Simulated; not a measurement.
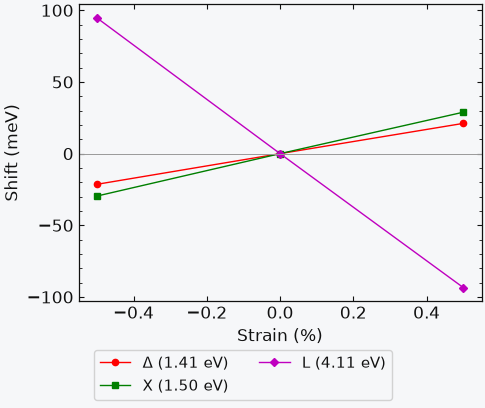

Shifts of the lowest conduction level at the points named, against the centre of the valence top at Γ (unstrained energies in the legend). Δ is the valley on the line from Γ to X. The lowest empty level at Γ is degenerate or close to the next one, and isn't followed.

System: zincblende BP, space group F-43m (No. 216), 2 atoms in the primitive cell, in a cell relaxed beforehand; cubic a = 4.537 Å. Here all lengths are changed by ±0.5 %, and the atoms are carried along without relaxing. Level of theory: r2SCAN, built-in PAW set, no spin polarisation, no spin-orbit coupling, 8×8×8 k mesh, 500 eV cutoff, fixed occupations.

> How fast does each conduction level move?

For each 1 % of strain: +42 meV at Δ, +59 meV at X and −188 meV at L. Over dlnV = 3 % that gives deformation potentials of +1.4 eV at Δ, +2.0 eV at X and −6.3 eV at L, against the valence top.

The PAW data sets were made with another functional. LDA, GGA and most meta-GGA functionals understate gaps.

Timing: 3 timed runs behind this (inputs of 2 atoms) took 2.3 s of wall time each, on one thread of Arm Neoverse V2. Launch command: `dft run input.yaml --threads 1 --pin off --max-ram 3072MiB --backend cpu --events-out ev --progress --plain --runs-dir out`. The hosts were shared with other jobs. The program was a development build.
